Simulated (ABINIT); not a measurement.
# A GW chain in ABINIT: GaP (P6_3mc), part 2 of 3

Aim: the G0W0 gap of GaP (P6_3mc) on LDA, step by step.

ABINIT 10.8.3; LDA and many-body steps on it, plane waves. Known limits of the many-body steps: not at the basis limit; no spin-orbit coupling; coarse k mesh.

So far. Step 2 (Ground state): The gap is direct, at Γ.

### 3. Bands along the symmetry lines

Level of this step: DFT, LDA, plane waves, norm-conserving pseudopotentials (ABINIT).

Levels along a band path, at the cheap level, show where the edges lie and whether the meshes to come will hold them.

File run.abi:

```
acell 3*1.0 Angstrom
rprim 
  3.841718884622 -0.000000000005 0.000000000000
  -1.920859442307 3.327026148284 0.000000000000
  0.000000000000 0.000000000000 6.332932730000
ntypat 2
znucl 31 15
natom 4
typat 1 1 2 2
xred 
  0.666666666667 0.333333333333 0.500054490000
  0.333333333333 0.666666666667 0.000054490000
  0.666666666667 0.333333333333 0.873945510000
  0.333333333333 0.666666666667 0.373945510000
pp_dirpath "pseudos"
pseudos "Ga.upf, P.upf"
ecut 45
iscf -2
irdden 1
kptopt 0
nkpt 75
kpt 
  0.00000000 0.00000000 0.00000000
  0.06250000 0.00000000 0.00000000
  0.12500000 0.00000000 0.00000000
  0.18750000 0.00000000 0.00000000
  0.25000000 0.00000000 0.00000000
  0.31250000 0.00000000 0.00000000
  0.37500000 0.00000000 0.00000000
  0.43750000 0.00000000 0.00000000
  0.50000000 0.00000000 0.00000000
  0.47916667 0.04166667 0.00000000
  0.45833333 0.08333333 0.00000000
  0.43750000 0.12500000 0.00000000
  0.41666666 0.16666666 0.00000000
  0.39583333 0.20833333 0.00000000
  0.37500000 0.25000000 0.00000000
  0.35416666 0.29166666 0.00000000
  0.33333333 0.33333333 0.00000000
  0.29166666 0.29166666 0.00000000
  0.25000000 0.25000000 0.00000000
  0.20833333 0.20833333 0.00000000
  0.16666666 0.16666666 0.00000000
  0.12500000 0.12500000 0.00000000
  0.08333333 0.08333333 0.00000000
  0.04166667 0.04166667 0.00000000
  0.00000000 0.00000000 0.00000000
  0.00000000 0.00000000 0.06250000
  0.00000000 0.00000000 0.12500000
  0.00000000 0.00000000 0.18750000
  0.00000000 0.00000000 0.25000000
  0.00000000 0.00000000 0.31250000
  0.00000000 0.00000000 0.37500000
  0.00000000 0.00000000 0.43750000
  0.00000000 0.00000000 0.50000000
  0.06250000 0.00000000 0.50000000
  0.12500000 0.00000000 0.50000000
  0.18750000 0.00000000 0.50000000
  0.25000000 0.00000000 0.50000000
  0.31250000 0.00000000 0.50000000
  0.37500000 0.00000000 0.50000000
  0.43750000 0.00000000 0.50000000
  0.50000000 0.00000000 0.50000000
  0.47916667 0.04166667 0.50000000
  0.45833333 0.08333333 0.50000000
  0.43750000 0.12500000 0.50000000
  0.41666666 0.16666666 0.50000000
  0.39583333 0.20833333 0.50000000
  0.37500000 0.25000000 0.50000000
  0.35416666 0.29166666 0.50000000
  0.33333333 0.33333333 0.50000000
  0.29166666 0.29166666 0.50000000
  0.25000000 0.25000000 0.50000000
  0.20833333 0.20833333 0.50000000
  0.16666666 0.16666666 0.50000000
  0.12500000 0.12500000 0.50000000
  0.08333333 0.08333333 0.50000000
  0.04166667 0.04166667 0.50000000
  0.00000000 0.00000000 0.50000000
  0.50000000 0.00000000 0.50000000
  0.50000000 0.00000000 0.43750000
  0.50000000 0.00000000 0.37500000
  0.50000000 0.00000000 0.31250000
  0.50000000 0.00000000 0.25000000
  0.50000000 0.00000000 0.18750000
  0.50000000 0.00000000 0.12500000
  0.50000000 0.00000000 0.06250000
  0.50000000 0.00000000 0.00000000
  0.33333333 0.33333333 0.50000000
  0.33333333 0.33333333 0.43750000
  0.33333333 0.33333333 0.37500000
  0.33333333 0.33333333 0.31250000
  0.33333333 0.33333333 0.25000000
  0.33333333 0.33333333 0.18750000
  0.33333333 0.33333333 0.12500000
  0.33333333 0.33333333 0.06250000
  0.33333333 0.33333333 0.00000000
istwfk *1
nband 33
nbdbuf 2
tolwfr 1e-08
nstep 40
prtwf 0
prtvol 0
indata_prefix "in"
outdata_prefix "out"
tmpdata_prefix "tmp"
```

Started as:

```bash
$ OMP_NUM_THREADS=1 mpirun -n 4 abinit run.abi > log
```

Numbers of over 12 decimals in the logs are rounded to 6 here.

The log of the run:

```text
.Version 10.8.3 of ABINIT. v10.8.2 released Aug 2026.

 Symmetries : space group P6_3 m c (#186); Bravais hP (primitive hexag.)
[... echo of the input left out ...]
== DATASET  1 ==================================================================
-   mpi_nproc: 4, omp_nthreads: 1 (-1 if OMP is not activated)

--- !DatasetInfo
iteration_state: {dtset: 1, }
dimensions: {natom: 4, nkpt: 75, mband: 33, nsppol: 1, nspinor: 1, nspden: 1, mpw: 7911, }
cutoff_energies: {ecut:  45.0, pawecutdg:  -1.0, }
electrons: {nelect:   5.20000000E+01, charge:   0.00000000E+00, occopt:   1.00000000E+00, tsmear:   1.00000000E-02, }

 Real(R)+Recip(G) space primitive vectors, cartesian coordinates (Bohr,Bohr^-1):
 R(1)=  7.2597965  0.0000000  0.0000000  G(1)=  0.1377449  0.0795271  0.0000000
 R(2)= -3.6298983  6.2871682  0.0000000  G(2)=  0.0000000  0.1590541  0.0000000
 R(3)=  0.0000000  0.0000000 11.9675084  G(3)=  0.0000000  0.0000000  0.0835596
 Unit cell volume ucvol=  5.4623972E+02 bohr^3
 Angles (23,13,12)=  9.00000000E+01  9.00000000E+01  1.20000000E+02 degrees

 getcut: wavevector=  0.0000  0.0000  0.0000  ngfft=  45  45  75
         ecut(hartree)=     45.000   => boxcut(ratio)=   2.00704

--- Pseudopotential description ------------------------------------------------
- Ga Generated using ONCVPSP code by D. R. Hamann
- 31.00000  21.00000  180309                  znucl, zion, pspdat
12 -1012 2 -1 1858                            pspcod,pspxc,lmax,lloc,mmax
     nproj     2     2     2
  pspatm : epsatm=   21.89818218
         --- l  ekb(1:nproj) -->
             0    4.942386   -1.222782
             1   -5.724586   -1.365263
             2  -10.663097   -3.851155
 pspatm: atomic psp has been read  and splines computed

- P Generated using ONCVPSP code by D. R. Hamann
- 15.00000   5.00000  180309                  znucl, zion, pspdat
12 -1012 2 -1 1298                            pspcod,pspxc,lmax,lloc,mmax
     nproj     2     2     2
  pspatm : epsatm=    7.03163270
         --- l  ekb(1:nproj) -->
[...]
pspatm: atomic psp has been read  and splines computed

--------------------------------------------------------------------------------

================================================================================
 prteigrs : about to open file out_EIG
 Non-SCF case, kpt    1 (  0.00000  0.00000  0.00000), residuals and eigenvalues=
  3.25E-09  5.51E-09  3.92E-09  5.07E-09  2.17E-09  4.45E-09  1.58E-09  3.31E-09
  6.84E-09  8.01E-09  7.22E-09  9.75E-09  3.01E-09  8.00E-09  9.32E-09  8.19E-09
  3.76E-09  3.63E-09  9.34E-09  4.97E-09  6.63E-09  3.12E-09  9.27E-09  3.77E-09
[...]
2.29E-07
 -5.0602E+00 -5.0602E+00 -3.2649E+00 -3.2649E+00 -3.2648E+00 -3.2648E+00
 -3.2648E+00 -3.2648E+00 -3.5645E-01 -3.5352E-01 -3.5338E-01 -3.5338E-01
 -3.5287E-01 -3.5287E-01 -3.5042E-01 -3.5042E-01 -3.4976E-01 -3.4976E-01
[...]
1.12E-06
[...]
Non-SCF case, kpt   74 (  0.33333  0.33333  0.06250), residuals and eigenvalues=
[...]
Non-SCF case, kpt   75 (  0.33333  0.33333  0.00000), residuals and eigenvalues=
[...]
-1.7363E-01 -1.7363E-01 -3.8493E-02 -3.8493E-02  1.5784E-02  7.3988E-02
  7.3988E-02  8.3311E-02  2.6618E-01  3.6928E-01  3.6928E-01  4.3537E-01
[...]
--- !ResultsGS
iteration_state: {dtset: 1, }
comment   : Summary of ground state results
lattice_vectors:
- [  7.2597965,  -0.0000000,   0.0000000, ]
- [ -3.6298983,   6.2871682,   0.0000000, ]
- [  0.0000000,   0.0000000,  11.9675084, ]
lattice_lengths: [   7.25980,    7.25980,   11.96751, ]
lattice_angles: [ 90.000,  90.000, 120.000, ] # degrees, (23, 13, 12)
lattice_volume:   5.4623972E+02
convergence: {deltae:  0.000E+00, res2:  0.000E+00, residm:  9.998E-09, diffor:  0.000E+00, }
etotal    :  -5.09847610E+02
entropy   :   0.00000000E+00
fermie    :   1.90282554E-01
cartesian_stress_tensor: null
pressure_GPa: null
xred      :
- [  6.6667E-01,   3.3333E-01,   5.0005E-01, Ga]
- [  3.3333E-01,   6.6667E-01,   5.4490E-05, Ga]
- [  6.6667E-01,   3.3333E-01,   8.7395E-01,  P]
- [  3.3333E-01,   6.6667E-01,   3.7395E-01,  P]
cartesian_forces: null
force_length_stats: {min: null, max: null, mean: null, }

 Integrated electronic density in atomic spheres:
 ------------------------------------------------
 Atom  Sphere_radius  Integrated_density
[...]
================================================================================

 ----iterations are completed or convergence reached----

 Mean square residual over all n,k,spin=   52.131E-10; max=  99.977E-10
 reduced coordinates (array xred) for    4 atoms
[...]
0.666666666667      0.333333333333      0.873945510000
       0.333333333333      0.666666666667      0.373945510000

 cartesian coordinates (angstrom) at end:
    1      1.920859     1.109009     3.166811
    2      2.67e-12     2.218017     0.000345082
    3      1.920859     1.109009     5.534638
    4      2.67e-12     2.218017     2.368172
 length scales=  1.889726125908  1.889726125908  1.889726125908 bohr
              =  1.000000000000  1.000000000000  1.000000000000 angstroms
 prteigrs : about to open file out_EIG
 Eigenvalues (hartree) for nkpt=  75  k points:
 kpt#   1, nband= 33, wtk=  1.00000, kpt=  0.0000  0.0000  0.0000 (reduced coord)
[...]
kpt#   2, nband= 33, wtk=  1.00000, kpt=  0.0625  0.0000  0.0000 (reduced coord)
[...]
kpt#   3, nband= 33, wtk=  1.00000, kpt=  0.1250  0.0000  0.0000 (reduced coord)
[...]
kpt#  74, nband= 33, wtk=  1.00000, kpt=  0.3333  0.3333  0.0625 (reduced coord)
[...]
0.46604
 kpt#  75, nband= 33, wtk=  1.00000, kpt=  0.3333  0.3333  0.0000 (reduced coord)
[...]
-0.35041   -0.34979   -0.17363   -0.17363   -0.03849   -0.03849    0.01578    0.07399
   0.07399    0.08331    0.26618    0.36928    0.36928    0.43537    0.44014    0.44014
   0.45378

== END DATASET(S) ==============================================================
================================================================================

 -outvars: echo values of variables after computation  --------
            nband          33
             nkpt          75
          spgroup         186
 [... the other variables as echoed above ...]

 Calculation completed.
```

Elapsed: 2.6 min, on 4 MPI ranks of Intel Xeon 6975P-C (Granite Rapids), shared host; peak memory 0.63 GiB; 10 min of CPU time.

This step gave:

| Property | Result |
| --- | --- |
| gap | 1.189 eV |
| k of the valence top | 0, 0, 0 |
| k of the conduction bottom | 0, 0, 0 |
| least direct gap | 1.189 eV |

The gap is 1.189 eV, as in the run before at this level.

The electronic bands at the labelled points (eV, zero at the top of the highest filled band):

```csv
point,band 23,band 24,band 25,band 26,band 27,band 28,band 29,band 30
Γ,-1.26,-0.19,0.00,0.00,1.19,1.61,3.55,3.55
M,-4.25,-2.78,-2.52,-1.22,1.37,2.72,3.68,4.55
K,-4.75,-3.16,-3.16,-2.91,2.07,4.87,4.87,6.67
Γ,-1.26,-0.19,0.00,0.00,1.19,1.61,3.55,3.55
A,-0.71,-0.71,-0.71,-0.71,1.96,1.96,4.33,4.33
L,-2.21,-2.21,-2.13,-2.13,1.52,1.52,2.92,2.92
H,-4.02,-4.02,-1.76,-1.76,2.34,2.34,4.67,4.67
A,-0.71,-0.71,-0.71,-0.71,1.96,1.96,4.33,4.33
jump to L,-2.21,-2.21,-2.13,-2.13,1.52,1.52,2.92,2.92
M,-4.25,-2.78,-2.52,-1.22,1.37,2.72,3.68,4.55
jump to H,-4.02,-4.02,-1.76,-1.76,2.34,2.34,4.67,4.67
K,-4.75,-3.16,-3.16,-2.91,2.07,4.87,4.87,6.67
```

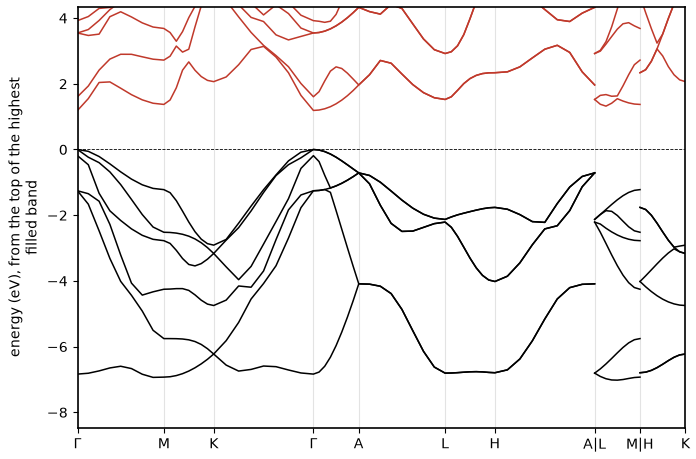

Electronic bands along the path; lines of filled and empty bands in two colours.

### 4. Empty states on the mesh, 3×3×2 mesh, 136 bands

The sums over transitions need many empty states on a uniform mesh; this step solves for them.

File run.abi:

```
acell 3*1.0 Angstrom
rprim 
  3.841718884622 -0.000000000005 0.000000000000
  -1.920859442307 3.327026148284 0.000000000000
  0.000000000000 0.000000000000 6.332932730000
ntypat 2
znucl 31 15
natom 4
typat 1 1 2 2
xred 
  0.666666666667 0.333333333333 0.500054490000
  0.333333333333 0.666666666667 0.000054490000
  0.666666666667 0.333333333333 0.873945510000
  0.333333333333 0.666666666667 0.373945510000
pp_dirpath "pseudos"
pseudos "Ga.upf, P.upf"
ecut 45
ngkpt 3 3 2
nshiftk 1
shiftk 0 0 0
kptopt 1
chksymbreak 0
iscf -2
irdden 1
istwfk *1
nband 136
nbdbuf 12
tolwfr 1e-09
nstep 60
prtvol 0
indata_prefix "in"
outdata_prefix "out"
tmpdata_prefix "tmp"
```

The log of the run:

```text
.Version 10.8.3 of ABINIT. v10.8.2 released Aug 2026.

 Symmetries : space group P6_3 m c (#186); Bravais hP (primitive hexag.)
[... echo of the input left out ...]
== DATASET  1 ==================================================================
-   mpi_nproc: 4, omp_nthreads: 1 (-1 if OMP is not activated)

--- !DatasetInfo
iteration_state: {dtset: 1, }
dimensions: {natom: 4, nkpt: 6, mband: 136, nsppol: 1, nspinor: 1, nspden: 1, mpw: 7893, }
cutoff_energies: {ecut:  45.0, pawecutdg:  -1.0, }
electrons: {nelect:   5.20000000E+01, charge:   0.00000000E+00, occopt:   1.00000000E+00, tsmear:   1.00000000E-02, }

 Real(R)+Recip(G) space primitive vectors, cartesian coordinates (Bohr,Bohr^-1):
 R(1)=  7.2597965  0.0000000  0.0000000  G(1)=  0.1377449  0.0795271  0.0000000
 R(2)= -3.6298983  6.2871682  0.0000000  G(2)=  0.0000000  0.1590541  0.0000000
 R(3)=  0.0000000  0.0000000 11.9675084  G(3)=  0.0000000  0.0000000  0.0835596
 Unit cell volume ucvol=  5.4623972E+02 bohr^3
 Angles (23,13,12)=  9.00000000E+01  9.00000000E+01  1.20000000E+02 degrees

 getcut: wavevector=  0.0000  0.0000  0.0000  ngfft=  45  45  75
         ecut(hartree)=     45.000   => boxcut(ratio)=   2.00704

--- Pseudopotential description ------------------------------------------------
- Ga Generated using ONCVPSP code by D. R. Hamann
- 31.00000  21.00000  180309                  znucl, zion, pspdat
12 -1012 2 -1 1858                            pspcod,pspxc,lmax,lloc,mmax
     nproj     2     2     2
  pspatm : epsatm=   21.89818218
         --- l  ekb(1:nproj) -->
             0    4.942386   -1.222782
             1   -5.724586   -1.365263
             2  -10.663097   -3.851155
 pspatm: atomic psp has been read  and splines computed

- P Generated using ONCVPSP code by D. R. Hamann
- 15.00000   5.00000  180309                  znucl, zion, pspdat
12 -1012 2 -1 1298                            pspcod,pspxc,lmax,lloc,mmax
     nproj     2     2     2
  pspatm : epsatm=    7.03163270
         --- l  ekb(1:nproj) -->
[...]
pspatm: atomic psp has been read  and splines computed

--------------------------------------------------------------------------------

================================================================================
 prteigrs : about to open file out_EIG
 Non-SCF case, kpt    1 (  0.00000  0.00000  0.00000), residuals and eigenvalues=
  5.63E-10  6.69E-10  4.50E-10  4.94E-10  5.41E-10  4.47E-10  4.28E-10  2.29E-10
  4.83E-10  2.49E-10  1.92E-10  6.25E-10  1.98E-10  4.44E-10  2.66E-10  5.74E-10
  2.54E-10  2.59E-10  6.82E-10  1.05E-10  2.36E-10  3.30E-10  6.94E-10  8.88E-10
[...]
-5.0602E+00 -5.0602E+00 -3.2649E+00 -3.2649E+00 -3.2648E+00 -3.2648E+00
 -3.2648E+00 -3.2648E+00 -3.5645E-01 -3.5352E-01 -3.5338E-01 -3.5338E-01
 -3.5287E-01 -3.5287E-01 -3.5042E-01 -3.5042E-01 -3.4976E-01 -3.4976E-01
[...]
2.2184E+00  2.2692E+00  2.2986E+00  2.3096E+00  2.3096E+00  2.3382E+00
  2.3382E+00  2.3645E+00  2.3645E+00  2.3906E+00  2.3908E+00  2.4012E+00
  2.4038E+00  2.4038E+00  2.4280E+00  2.4349E+00
 prteigrs : prtvol=0 or 1, do not print more k-points.

--- !ResultsGS
iteration_state: {dtset: 1, }
comment   : Summary of ground state results
lattice_vectors:
- [  7.2597965,  -0.0000000,   0.0000000, ]
- [ -3.6298983,   6.2871682,   0.0000000, ]
- [  0.0000000,   0.0000000,  11.9675084, ]
lattice_lengths: [   7.25980,    7.25980,   11.96751, ]
lattice_angles: [ 90.000,  90.000, 120.000, ] # degrees, (23, 13, 12)
lattice_volume:   5.4623972E+02
convergence: {deltae:  0.000E+00, res2:  0.000E+00, residm:  9.964E-10, diffor:  0.000E+00, }
etotal    :  -5.09847610E+02
entropy   :   0.00000000E+00
fermie    :   1.90282554E-01
cartesian_stress_tensor: null
pressure_GPa: null
xred      :
- [  6.6667E-01,   3.3333E-01,   5.0005E-01, Ga]
- [  3.3333E-01,   6.6667E-01,   5.4490E-05, Ga]
- [  6.6667E-01,   3.3333E-01,   8.7395E-01,  P]
- [  3.3333E-01,   6.6667E-01,   3.7395E-01,  P]
cartesian_forces: null
force_length_stats: {min: null, max: null, mean: null, }

 Integrated electronic density in atomic spheres:
 ------------------------------------------------
 Atom  Sphere_radius  Integrated_density
[...]
================================================================================

 ----iterations are completed or convergence reached----

 Mean square residual over all n,k,spin=   42.919E-11; max=  99.641E-11
 reduced coordinates (array xred) for    4 atoms
[...]
0.666666666667      0.333333333333      0.873945510000
       0.333333333333      0.666666666667      0.373945510000

 cartesian coordinates (angstrom) at end:
    1      1.920859     1.109009     3.166811
    2      2.67e-12     2.218017     0.000345082
    3      1.920859     1.109009     5.534638
    4      2.67e-12     2.218017     2.368172
 length scales=  1.889726125908  1.889726125908  1.889726125908 bohr
              =  1.000000000000  1.000000000000  1.000000000000 angstroms
 prteigrs : about to open file out_EIG
 Eigenvalues (hartree) for nkpt=   6  k points:
 kpt#   1, nband=136, wtk=  0.05556, kpt=  0.0000  0.0000  0.0000 (reduced coord)
[...]
2.21836    2.26918    2.29860    2.30964    2.30964    2.33820    2.33820    2.36454
   2.36454    2.39061    2.39080    2.40124    2.40380    2.40384    2.42796    2.43494
 prteigrs : prtvol=0 or 1, do not print more k-points.

== END DATASET(S) ==============================================================
================================================================================

 -outvars: echo values of variables after computation  --------
            nband         136
             nkpt           6
          spgroup         186
 [... the other variables as echoed above ...]

 Calculation completed.
```

Wall time 2.2 min (4 MPI ranks); peak memory 0.45 GiB; 8.8 min of CPU time.

Numbers from this step:

```yaml
gap: 1.189 eV
k_of_the_valence_top: 0, 0, 0
k_of_the_conduction_bottom: 0, 0, 0
least_direct_gap: 1.189 eV
k_points_computed: 6
lowest_point_of_the_top_converged_band_above_the_valence_top: 54.6630 eV
```

On this mesh the gap is 1.189 eV.

(Part 2 of 3 ends here.)

[Paths, hosts, dates, memory and timing lines, banners, echoed tables and standing remarks are left out of the program output.]

[Logs are printed without paths, hosts, clocks, repeated set-up lines and the standing remarks that a program may print on its own settings, such as how far it seeks lower states.]

[Runs of the session that timed out or met a known fault of the program may be left out.]

[Hosts, paths, dates, database ids (printed as entryN), source tags and the programs' standing remarks are cut or masked in the printed files.]

[G0W0 gaps are taken among the corrected bands and points alone; a level outside them can change the order at an edge.]

[Where the unnamed code stands beside ABINIT at settings called matched, ABINIT's density can come from a denser mesh and the files from another edition; pairs whose starting gaps differed by over 0.03 eV were left out, so agreement reads better than it is.]
